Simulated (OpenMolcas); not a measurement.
## Mn⁴⁺: multiconfigurational calculation

- system: Mn⁴⁺, among 4 point charges of −2.5 e at 2.04 Å, tetrahedron (Td), whose field is part of the energies.
- method: state-averaged SS-CASPT2, IPEA shift 0.25, imaginary shift 0.1 hartree, closed shells 3s 3p correlated, active space 3 electrons in the shell 3d, basis ANO-RCC-VDZP, DKH2 scalar Hamiltonian, spin-orbit coupling by RASSI with atomic mean-field integrals (OpenMolcas)

## Input
```
&GATEWAY
Coord
1

Mn 0.0 0.0 0.0
Basis=ANO-RCC-VDZP
Group=NoSym
NoMove
AngMom=0.0 0.0 0.0
AMFI
XField
4 Angstrom 0
1.177795 1.177795 1.177795 -2.500000
1.177795 -1.177795 -1.177795 -2.500000
-1.177795 1.177795 -1.177795 -2.500000
-1.177795 -1.177795 1.177795 -2.500000
&SEWARD
&RASSCF
FileOrb=start.orb
Symmetry=1
Spin=4
nActEl=3 0 0
Inactive=9
Ras2=5
CIRoot=10 10 1
SDav=10
CIMx=300
Iter=120 100
PrWF=0.3
OrbListing=Nothing
MaxOrb=0
>>> COPY $Project.JobIph JOB001
&RASSCF
FileOrb=start.orb
Symmetry=1
Spin=2
nActEl=3 0 0
Inactive=9
Ras2=5
CIRoot=40 40 1
SDav=40
CIMx=300
Iter=120 100
PrWF=0.3
OrbListing=Nothing
MaxOrb=0
>>> COPY $Project.JobIph JOB002
&RASSI
NrOfJobIphs=2 10 40
1 2 3 4 5 6 7 8 9 10
1 2 3 4 5 6 7 8 9 10 11 12 13 14 15 16 17 18 19 20 21 22 23 24 25 26 27
28 29 30 31 32 33 34 35 36 37 38 39 40
IphNames
JOB001
JOB002
EJob
SpinOrbit
DIPRint=1.0
SOCoupling=1000.0
Subsets=2
Property=9
'ANGMOM' 1 'ANGMOM' 2 'ANGMOM' 3 'MLTPL  1' 1 'MLTPL  1' 2 'MLTPL  1' 3
'AMFI' 1 'AMFI' 2 'AMFI' 3
SOProperty=3
'ANGMOM' 1 'ANGMOM' 2 'ANGMOM' 3
>>> COPY JOB001 $Project.JobIph
&CASPT2
Multistate=10 1 2 3 4 5 6 7 8 9 10
NoMult
Frozen=5
IPEA=0.25
Imaginary=0.1
MaxIter=60
WThr=0.0 0.3 0.05
PrWF=0.5
NoMix
>>> COPY JOB002 $Project.JobIph
&CASPT2
Multistate=40 1 2 3 4 5 6 7 8 9 10 11 12 13 14 15 16 17 18 19 20 21 22
23 24 25 26 27 28 29 30 31 32 33 34 35 36 37 38 39 40
NoMult
Frozen=5
IPEA=0.25
Imaginary=0.1
MaxIter=60
WThr=0.0 0.3 0.05
PrWF=0.5
NoMix
```

The file start.orb holds starting orbitals from an earlier step. A driver script formed the levels outside the program, from RASSI's spin-orbit matrix and the CASPT2 energies (for multi-state variants, the effective Hamiltonian), averaged over the components of each term or state. The log and the time are those of the CASPT2 step.

Hardware: 1 thread of Intel Xeon (Granite Rapids), 64 GiB of memory available, shared host.

Command:
```bash
OMP_NUM_THREADS=1 MOLCAS_MEM=1689 MOLCAS_PROJECT=a pymolcas a.inp > a.log  # once for each step of the input, in one work folder
```

## The program's output (extracts)
```
--- CASPT2 ---
Orbital specifications:
      -----------------------

      Symmetry species                           1
                                                 a
      Frozen orbitals                            5
      Inactive orbitals                          4
      Active orbitals                            5
      Secondary orbitals                        20
      Deleted orbitals                           0
      Number of basis functions                 34
Type of calculation                        SS-CASPT2
      Fock operator                              state-specific
      IPEA shift                                 0.25
      Real shift                                 0.00
      Imaginary shift                            0.10
      The input orbitals will be transformed to quasi-canonical
Reference energy:       -1163.9340650164
      E2 (Non-variational):      -0.2276420001
      Shift correction:          -0.0000525025
      E2 (Variational):          -0.2276945025
      Total energy:           -1164.1617595190
      Residual norm:              0.0000001804
      Reference weight:           0.96788
      Contributions to the CASPT2 correlation energy
      Active & Virtual Only:         -0.0115126712
      One Inactive Excited:          -0.0995909996
      Two Inactive Excited:          -0.1165383293
Reference energy:       -1163.9340650164
      E2 (Non-variational):      -0.2279455484
      Shift correction:          -0.0000528220
      E2 (Variational):          -0.2279983704
      Total energy:           -1164.1620633868
      Residual norm:              0.0000001976
      Reference weight:           0.96778
      Contributions to the CASPT2 correlation energy
      Active & Virtual Only:         -0.0115709667
      One Inactive Excited:          -0.0997279542
      Two Inactive Excited:          -0.1166466274
::    CASPT2 Root  1     Total energy:  -1164.16175952
::    CASPT2 Root  2     Total energy:  -1164.16206339
::    CASPT2 Root  3     Total energy:  -1164.16227349
::    CASPT2 Root  4     Total energy:  -1164.15888561
::    CASPT2 Root  5     Total energy:  -1164.15933724
::    CASPT2 Root  6     Total energy:  -1164.15870962
::    CASPT2 Root  7     Total energy:  -1164.15106424
::    CASPT2 Root  8     Total energy:  -1164.08296527
::    CASPT2 Root  9     Total energy:  -1164.08286791
::    CASPT2 Root 10     Total energy:  -1164.08294740
--- CASPT2 ---
Orbital specifications:
      -----------------------

      Symmetry species                           1
                                                 a
      Frozen orbitals                            5
      Inactive orbitals                          4
      Active orbitals                            5
      Secondary orbitals                        20
      Deleted orbitals                           0
      Number of basis functions                 34
Type of calculation                        SS-CASPT2
      Fock operator                              state-specific
      IPEA shift                                 0.25
      Real shift                                 0.00
      Imaginary shift                            0.10
      The input orbitals will be transformed to quasi-canonical
Reference energy:       -1163.8393573387
      E2 (Non-variational):      -0.2381063971
      Shift correction:          -0.0000625402
      E2 (Variational):          -0.2381689373
      Total energy:           -1164.0775262760
      Residual norm:              0.0000002064
      Reference weight:           0.96509
      Contributions to the CASPT2 correlation energy
      Active & Virtual Only:         -0.0136780878
      One Inactive Excited:          -0.1051466051
      Two Inactive Excited:          -0.1192817041
Reference energy:       -1163.8393573387
      E2 (Non-variational):      -0.2380810612
      Shift correction:          -0.0000624761
      E2 (Variational):          -0.2381435373
      Total energy:           -1164.0775008760
      Residual norm:              0.0000002064
      Reference weight:           0.96509
      Contributions to the CASPT2 correlation energy
      Active & Virtual Only:         -0.0136815198
      One Inactive Excited:          -0.1051195215
      Two Inactive Excited:          -0.1192800199
::    CASPT2 Root  1     Total energy:  -1164.07752628
::    CASPT2 Root  2     Total energy:  -1164.07750088
::    CASPT2 Root  3     Total energy:  -1164.07828175
::    CASPT2 Root  4     Total energy:  -1164.07828349
::    CASPT2 Root  5     Total energy:  -1164.07829916
::    CASPT2 Root  6     Total energy:  -1164.07664749
::    CASPT2 Root  7     Total energy:  -1164.07662456
::    CASPT2 Root  8     Total energy:  -1164.07663143
::    CASPT2 Root  9     Total energy:  -1164.07599062
::    CASPT2 Root 10     Total energy:  -1164.05099698
::    CASPT2 Root 11     Total energy:  -1164.05112378
::    CASPT2 Root 12     Total energy:  -1164.05100673
::    CASPT2 Root 13     Total energy:  -1164.04344818
::    CASPT2 Root 14     Total energy:  -1164.04337080
::    CASPT2 Root 15     Total energy:  -1164.04346045
::    CASPT2 Root 16     Total energy:  -1164.04297725
::    CASPT2 Root 17     Total energy:  -1164.04265550
::    CASPT2 Root 18     Total energy:  -1164.04307011
::    CASPT2 Root 19     Total energy:  -1164.04302254
::    CASPT2 Root 20     Total energy:  -1164.04307272
::    CASPT2 Root 21     Total energy:  -1164.04035595
::    CASPT2 Root 22     Total energy:  -1164.04035575
::    CASPT2 Root 23     Total energy:  -1164.04034229
::    CASPT2 Root 24     Total energy:  -1164.04613137
::    CASPT2 Root 25     Total energy:  -1164.04638484
::    CASPT2 Root 26     Total energy:  -1164.04450943
::    CASPT2 Root 27     Total energy:  -1164.04452983
::    CASPT2 Root 28     Total energy:  -1164.04452021
::    CASPT2 Root 29     Total energy:  -1163.96886674
::    CASPT2 Root 30     Total energy:  -1163.96873703
```

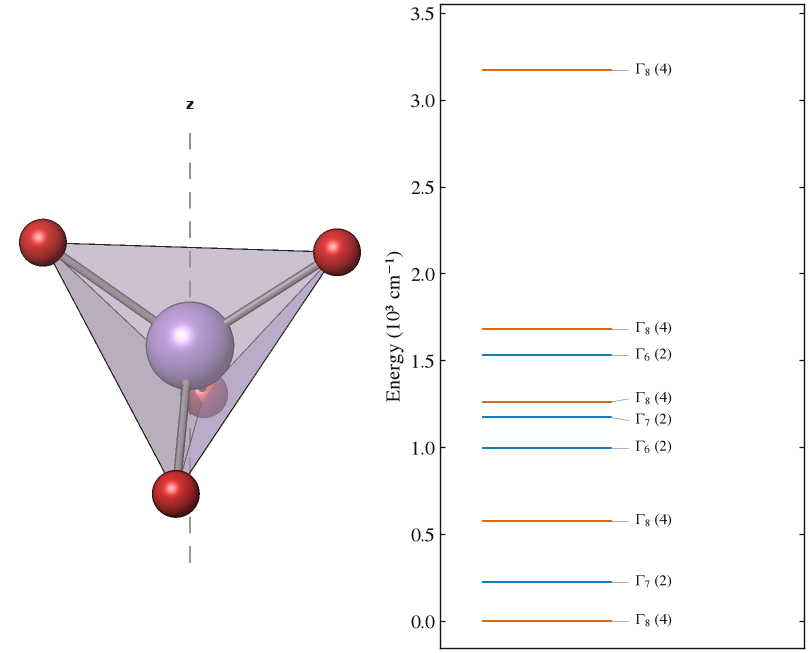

Mn⁴⁺ (3d³) among 4 point charges of −2.5 e at 2.04 Å, arranged as: tetrahedron (Td), with its levels. Labels give the representation in O, Td, D4 or D3 as the site allows (double group for half-integer spin) where it could be assigned and, in brackets, the degeneracy; spin-free states, where drawn, share the zero of the spin-orbit levels. The ground level is Γ₈, 4-fold degenerate, 100 % from states of spin multiplicity 4. The next level lies at 223 cm⁻¹ (Γ₇).

## Key numbers

```tsv
quantity	value
outcome	converged
energy of the lowest spin-free term	−1164.16203 hartree
energy of the lowest spin-orbit level	−1164.16487 hartree
CASPT2 correlation energy	−0.2280 hartree
largest spread among components of a term	137.7 cm⁻¹
lowest reference weight	0.960
wall time	2.5 s
```

## Notes

The components of ⁴T2, which symmetry makes degenerate, are split by 138 cm⁻¹ in CASPT2, and those of 3 more by over 50 cm⁻¹. This is an artefact; the levels of such states rest on averages and are uncertain by about as much. Limits: point charges lack covalency, field too small at true ligand charges.
